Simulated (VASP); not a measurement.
## Fe2P2O7: magnetic orders

Is Fe2P2O7 a ferromagnet or an antiferromagnet at this level? The start is a cell from a database of measured crystal structures.

Program: VASP 6.6.1. Level of theory: LDA, DFT+U (Fe d 2 eV), spin-polarised from a ferromagnetic start; plane waves and PAW (Fe, P, O), in the first sound run; inputs show where later runs differ. Results are calculated unless marked as measured.

**1. The structure**

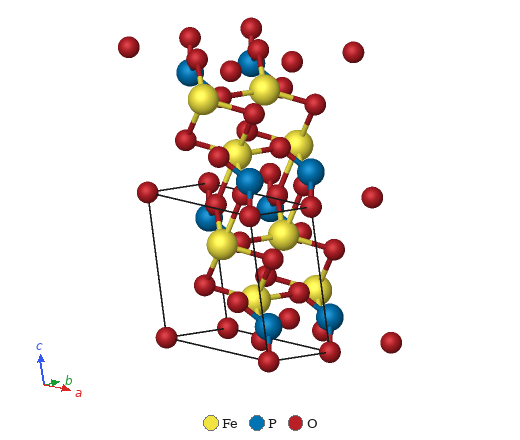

Start, viewed slightly off an axis; iron yellow, phosphorus blue, oxygen red. 1×2×2 cells are drawn. Bonds to atoms that aren't drawn are left out. Some periodic images of atoms are drawn too.

**2. Relax in the ferromagnetic state**

All later runs share one geometry, relaxed here from a start with parallel moments.

INCAR

```
SYSTEM = Fe2P2O7
PREC = Normal
ENCUT = 480
EDIFF = 1E-05
NELM = 120
ISMEAR = 0
SIGMA = 0.05
LREAL = .FALSE.
ALGO = Normal
GGA = CA
NBANDS = 54
ISPIN = 2
MAGMOM = 3 3 0 0 0 0 0 0 0 0 0
LDAU = .TRUE.
LDAUTYPE = 2
LDAUL = 2 -1 -1
LDAUU = 2 0 0
LDAUJ = 0 0 0
LDAUPRINT = 1
LASPH = .TRUE.
LMAXMIX = 4
LORBIT = 11
LWAVE = .FALSE.
LCHARG = .FALSE.
KPAR = 2
IBRION = 2
NSW = 30
ISIF = 3
EDIFFG = -0.02
POTIM = 0.4
```

POSCAR

```
Fe2P2O7
1.0
    4.4950000000      0.0000000000      0.0000000000
   -0.8239855936      5.1934995808      0.0000000000
   -0.7605921651     -1.4310787690      5.2404915763
Fe P O
2 2 7
Direct
    0.4830000000      0.3197000000      0.6995000000
    0.5170000000      0.6803000000      0.3005000000
    0.0899000000      0.7878000000      0.7890000000
    0.9101000000      0.2122000000      0.2110000000
    0.2782000000      0.6272000000      0.9218000000
    0.7218000000      0.3728000000      0.0782000000
    0.2741000000      0.9379000000      0.6405000000
    0.7259000000      0.0621000000      0.3595000000
    0.2148000000      0.3795000000      0.3701000000
    0.7852000000      0.6205000000      0.6299000000
    0.0000000000      0.0000000000      0.0000000000
```

KPOINTS

```
Automatic mesh
0
Gamma
4 4 3
0 0 0
```

The projector-augmented-wave data sets are Fe, P and O (LDA family, release 64).

Started as:

```
mpirun -np 2 vasp_std
```

Output:

```text
[banner, memory and clock lines left out]
running    2 mpi-ranks, on    1 nodes
[...]
LDA part: xc-table for (Slater(with rela. corr.)+CA(PZ))
 , standard interpolation
 POSCAR, INCAR and KPOINTS ok, starting setup
[...]
entering main loop
       N       E                     dE             d eps       ncg     rms          rms(c)
DAV:   1     0.698961934328E+03    0.69896E+03   -0.29068E+04  5616   0.125E+03
DAV:   2    -0.559302362283E+01   -0.70455E+03   -0.63597E+03  5928   0.352E+02
DAV:   3    -0.954707760071E+02   -0.89878E+02   -0.85857E+02  6824   0.145E+02
DAV:   4    -0.989375826878E+02   -0.34668E+01   -0.34091E+01  7352   0.310E+01
[...]
DAV:  17    -0.881528454160E+02   -0.13400E-03   -0.16312E-03  7894   0.221E-01    0.448E-02
DAV:  18    -0.881529091925E+02   -0.63776E-04   -0.14111E-03  7990   0.205E-01    0.226E-02
DAV:  19    -0.881529166198E+02   -0.74273E-05   -0.62545E-05  5872   0.406E-02
   1 F= -.88152917E+02 E0= -.88152917E+02  d E =-.881529E+02  mag=     8.0000
[... from here on, the cycles between the ionic steps are left out ...]
   2 F= -.88201003E+02 E0= -.88201003E+02  d E =-.480862E-01  mag=     8.0000
   3 F= -.88248064E+02 E0= -.88248064E+02  d E =-.951470E-01  mag=     8.0000
   5 F= -.88316138E+02 E0= -.88316138E+02  d E =-.680741E-01  mag=     8.0000
   7 F= -.88327381E+02 E0= -.88327381E+02  d E =-.112430E-01  mag=     8.0000
   9 F= -.88333045E+02 E0= -.88333045E+02  d E =-.566469E-02  mag=     8.0000
  11 F= -.88334802E+02 E0= -.88334802E+02  d E =-.167284E-02  mag=     8.0000
  13 F= -.88337106E+02 E0= -.88337106E+02  d E =-.142938E-02  mag=     8.0000
  15 F= -.88338879E+02 E0= -.88338879E+02  d E =-.122527E-02  mag=     8.0000
  17 F= -.88339783E+02 E0= -.88339783E+02  d E =-.683804E-03  mag=     8.0000
  19 F= -.88341385E+02 E0= -.88341385E+02  d E =-.524857E-03  mag=     8.0000
  21 F= -.88341613E+02 E0= -.88341613E+02  d E =-.753467E-03  mag=     8.0000
  23 F= -.88341946E+02 E0= -.88341946E+02  d E =-.349720E-03  mag=     8.0000
  25 F= -.88343422E+02 E0= -.88343422E+02  d E =-.182620E-02  mag=     8.0000
  27 F= -.88343747E+02 E0= -.88343747E+02  d E =-.324627E-03  mag=     8.0000
  29 F= -.88344116E+02 E0= -.88344116E+02  d E =-.368785E-03  mag=     8.0000
  30 F= -.88344283E+02 E0= -.88344283E+02  d E =-.535894E-03  mag=     8.0000
[...]
opt :   0.5849  next Energy=   -88.344366 (dE=-0.619E-03)
```

Wall time 18 min (2 MPI ranks of Intel Xeon Platinum 8259CL at 2.50GHz (Skylake/Cascade Lake), shared host); peak memory 0.58 GiB.

Lines that name or quote the potential files are left out of all logs, and their timing lines are given in words.

OUTCAR, selected parts (step 2):

```text
atom =   1  type =  1  l = 2

 onsite density matrix

spin component  1

  0.9826 -0.0032 -0.0179  0.0034 -0.0115
 -0.0032  0.9705 -0.0071 -0.0132 -0.0022
 -0.0179 -0.0071  0.9788  0.0140  0.0180
  0.0034 -0.0132  0.0140  0.9778  0.0004
 -0.0115 -0.0022  0.0180  0.0004  0.9658

spin component  2

  0.1517 -0.0178  0.1160 -0.0856 -0.1390
 -0.0178  0.0619 -0.0486 -0.0004  0.0186
  0.1160 -0.0486  0.5113 -0.2416 -0.2889
 -0.0856 -0.0004 -0.2416  0.2334  0.2009
 -0.1390  0.0186 -0.2889  0.2009  0.3069

 occupancies and eigenvectors

  o =  0.0432  v =  0.0000  0.0000  0.0000  0.0000  0.0000 -0.2733 -0.8490 -0.2711 -0.3412 -0.1210      0.0000  0.0000  0.0000  0.0000  0.0000  0.0000  0.0000  0.0000  0.0000  0.0000
  o =  0.0503  v =  0.0000  0.0000  0.0000  0.0000  0.0000 -0.4972  0.1013 -0.0751  0.4624 -0.7233      0.0000  0.0000  0.0000  0.0000  0.0000  0.0000  0.0000  0.0000  0.0000  0.0000
  o =  0.0997  v =  0.0000  0.0000  0.0000  0.0000  0.0000  0.5038 -0.4972  0.1959  0.6787 -0.0024      0.0000  0.0000  0.0000  0.0000  0.0000  0.0000  0.0000  0.0000  0.0000  0.0000
  o =  0.1496  v =  0.0000  0.0000  0.0000  0.0000  0.0000  0.6026  0.1369 -0.6334 -0.1658 -0.4353      0.0000  0.0000  0.0000  0.0000  0.0000  0.0000  0.0000  0.0000  0.0000  0.0000
  o =  0.9224  v =  0.0000  0.0000  0.0000  0.0000  0.0000 -0.2472  0.0554 -0.6938  0.4262  0.5223      0.0000  0.0000  0.0000  0.0000  0.0000  0.0000  0.0000  0.0000  0.0000  0.0000
  o =  0.9499  v = -0.1795  0.0446 -0.6665  0.3689  0.6209  0.0000  0.0000  0.0000  0.0000  0.0000      0.0000  0.0000  0.0000  0.0000  0.0000  0.0000  0.0000  0.0000  0.0000  0.0000
  o =  0.9607  v = -0.5040 -0.7124 -0.3156 -0.1836 -0.3243  0.0000  0.0000  0.0000  0.0000  0.0000      0.0000  0.0000  0.0000  0.0000  0.0000  0.0000  0.0000  0.0000  0.0000  0.0000
  o =  0.9617  v = -0.4109  0.4492 -0.0888  0.5446 -0.5700  0.0000  0.0000  0.0000  0.0000  0.0000      0.0000  0.0000  0.0000  0.0000  0.0000  0.0000  0.0000  0.0000  0.0000  0.0000
  o =  0.9914  v =  0.5320 -0.5006  0.0497  0.6641 -0.1513  0.0000  0.0000  0.0000  0.0000  0.0000      0.0000  0.0000  0.0000  0.0000  0.0000  0.0000  0.0000  0.0000  0.0000  0.0000
  o =  1.0118  v = -0.5117 -0.1951  0.6677  0.3044  0.4019  0.0000  0.0000  0.0000  0.0000  0.0000      0.0000  0.0000  0.0000  0.0000  0.0000  0.0000  0.0000  0.0000  0.0000  0.0000

atom =   2  type =  1  l = 2

 onsite density matrix

spin component  1

spin component  2

 occupancies and eigenvectors

 spin component 1
 k-point     1 :       0.0000    0.0000    0.0000
  band No.  band energies     occupation
    ...
     34       2.7095      1.00000
     35       2.8741      1.00000
     36       3.0237      1.00000
     37       3.1114      1.00000
     38       3.6368      1.00000
     39       7.6676      0.00000
     40      11.0219      0.00000
     41      11.1735      0.00000
     42      11.2209      0.00000
     43      11.7120      0.00000
    ...

 k-point     2 :       0.2500   -0.0000    0.0000
  band No.  band energies     occupation
    ...
     34       2.8802      1.00000
     35       2.9211      1.00000
     36       3.1434      1.00000
     37       3.2360      1.00000
     38       3.9248      1.00000
     39       8.5601      0.00000
     40      11.0151      0.00000
     41      11.0760      0.00000
     42      11.4296      0.00000
     43      11.8004      0.00000
    ...

  Total       -0.1349195     -0.2240017     -0.0017855      0.0124331     -0.0420914     -0.0272929
  in kB       -1.8561113     -3.0816303     -0.0245633      0.1710441     -0.5790580     -0.3754734
  external PRESSURE =      -1.6541016 kB  Pullay stress =       0.0000000 kB

 POSITION                                       TOTAL-FORCE (eV/Angst)
 -----------------------------------------------------------------------------------
      1.39175      0.63581      3.57742        -0.008846     -0.031709      0.016027
      1.52131      3.06335      1.56080         0.008846      0.031709     -0.016027
     -0.78712      2.87498      4.00793         0.001998      0.020556      0.033287
      3.70018      0.82417      1.13030        -0.001998     -0.020556     -0.033287
      0.08487      1.85201      4.72294        -0.012475      0.019255     -0.026024
      2.82818      1.84715      0.41529         0.012475     -0.019255      0.026024
      0.03773      3.87633      3.21542         0.005758     -0.013995     -0.005021
      2.87532     -0.17717      1.92280        -0.005758      0.013995      0.005021
      0.37045      1.43868      1.92528        -0.003770     -0.004654     -0.008323
      2.54261      2.26048      3.21294         0.003770      0.004654      0.008323
      0.00000      0.00000      0.00000         0.000000     -0.000000     -0.000000
 -----------------------------------------------------------------------------------
    total drift:                                0.000000      0.000000     -0.000000

  FREE ENERGIE OF THE ION-ELECTRON SYSTEM (eV)
  ---------------------------------------------------
  free  energy   TOTEN  =       -88.3442828245 eV

  energy  without entropy=      -88.3442828245  energy(sigma->0) =      -88.34428282

 magnetization (x)
# of ion       s       p       d       tot
------------------------------------------
    1        0.016   0.021   3.607   3.644
    2        0.016   0.021   3.607   3.644
    3        0.005   0.014   0.000   0.019
    4        0.005   0.014   0.000   0.019
    5        0.010   0.058   0.000   0.069
    6        0.010   0.058   0.000   0.069
    7        0.008   0.058   0.000   0.066
    8        0.008   0.058   0.000   0.066
    9        0.011   0.058   0.000   0.069
   10        0.011   0.058   0.000   0.069
   11        0.002   0.009   0.000   0.011
--------------------------------------------------
tot          0.104   0.427   7.215   7.746

[... 24 further parts left out ...]
[key lines of the parts left out:]
E-fermi :   5.4624
```

CONTCAR:

```
Fe2P2O7
   1.00000000000000
     4.4489134324509605    0.0084984144784395    0.0221226106286159
    -0.8059238489252489    5.1040599135219802   -0.0087985872294106
    -0.7299356696905261   -1.4134001666434777    5.1249000490453236
  Fe              P               O
     2     2     7
Direct
     0.4844623480879849    0.3166347139776875    0.6964991113569781
     0.5155376519120153    0.6833652860223124    0.3035008886430220
     0.0928280288824608    0.7799421226046830    0.7829882162565541
     0.9071719711175391    0.2200578773953169    0.2170117837434456
     0.2821198368936904    0.6175334197457275    0.9214088234784505
     0.7178801631063094    0.3824665802542728    0.0785911765215495
     0.2804700996042034    0.9328412601405081    0.6278019637482783
     0.7195299003957968    0.0671587398594921    0.3721980362517222
     0.2146877753983000    0.3854686061956732    0.3754075747828163
     0.7853122246017001    0.6145313938043264    0.6245924252171841
     0.0000000000000000    0.0000000000000000    0.0000000000000000
```

The steps of the relaxation (22 of 30):

```csv
step,energy less that of the first step (eV),largest force (eV/Å),pressure (GPa),volume (Å³)
1,0.0000,1.2103,-3.71,122.34
2,-0.0481,2.4872,-1.22,118.72
4,-0.1597,0.4534,0.43,116.90
5,-0.1632,0.3034,-0.20,117.51
7,-0.1745,0.3326,0.81,117.08
8,-0.1791,0.1553,0.33,117.16
9,-0.1801,0.1742,0.07,117.21
11,-0.1819,0.1274,-0.23,117.26
12,-0.1828,0.1304,-0.54,117.30
13,-0.1842,0.0653,-0.31,117.15
15,-0.1860,0.0591,0.11,116.82
16,-0.1862,0.0648,0.23,116.72
18,-0.1879,0.1021,-0.13,116.89
19,-0.1885,0.0499,-0.14,116.89
20,-0.1886,0.1532,-0.18,116.89
22,-0.1887,0.0646,-0.16,116.89
23,-0.1890,0.0557,-0.15,116.85
24,-0.1899,0.0475,-0.05,116.74
26,-0.1908,0.0766,-0.08,116.52
27,-0.1908,0.0804,-0.08,116.52
29,-0.1912,0.0843,-0.22,116.44
30,-0.1914,0.0392,-0.17,116.46
```

```csv
cell as run,before,after,change
a (Å),4.495,4.449,-1.0 %
b (Å),5.258,5.167,-1.7 %
c (Å),5.485,5.366,-2.2 %
α (°),103.65,103.92,+0.3 %
β (°),97.97,97.57,-0.4 %
γ (°),99.02,98.86,-0.2 %
volume (Å³/atom),11.12,10.59,-4.8 %
```

The atoms that moved most (Å, as changes of fractional coordinates times the final cell):

```csv
atom,dx,dy,dz,length
O7,0.042,-0.008,-0.065,0.078
O8,-0.042,0.008,0.065,0.078
O5,0.026,-0.049,-0.002,0.055
O6,-0.026,0.049,0.002,0.055
P3,0.024,-0.032,-0.031,0.050
P4,-0.024,0.032,0.031,0.050
O10,0.009,-0.023,-0.027,0.037
O9,-0.009,0.023,0.027,0.037
```

Final coordinates:

```cif
data_structure
_symmetry_space_group_name_H-M 'P 1'
_symmetry_Int_Tables_number 1
_cell_length_a 4.4490
_cell_length_b 5.1673
_cell_length_c 5.3661
_cell_angle_alpha 103.921
_cell_angle_beta 97.572
_cell_angle_gamma 98.864
_cell_volume 116.46
loop_
_atom_site_label
_atom_site_type_symbol
_atom_site_fract_x
_atom_site_fract_y
_atom_site_fract_z
_atom_site_occupancy
Fe1 Fe 0.48446 0.31663 0.69650 1
Fe2 Fe 0.51554 0.68337 0.30350 1
P3 P 0.09283 0.77994 0.78299 1
P4 P 0.90717 0.22006 0.21701 1
O5 O 0.28212 0.61753 0.92141 1
O6 O 0.71788 0.38247 0.07859 1
O7 O 0.28047 0.93284 0.62780 1
O8 O 0.71953 0.06716 0.37220 1
O9 O 0.21469 0.38547 0.37541 1
O10 O 0.78531 0.61453 0.62459 1
O11 O 0.00000 0.00000 0.00000 1
```

The run used up its steps with a largest force of 0.04 eV/Å at its last finished step, so it is continued.

[end of part 1 of 5]

[Lines on the potential files, build, host, timing and source positions are cut from VASP's logs without a mark.]

[Logs are printed without paths, hosts, clocks, repeated set-up lines and the standing remarks that a program may print on its own settings, such as how far it seeks lower states.]

[Hosts, paths, dates, database ids (printed as entryN), source tags and the programs' standing remarks are cut or masked in the printed files.]

[Runs that stopped without an error message from VASP are left out.]

[In band tables of VASP the shares of atoms and orbitals are scaled to a sum of 1 inside the atoms' spheres.]
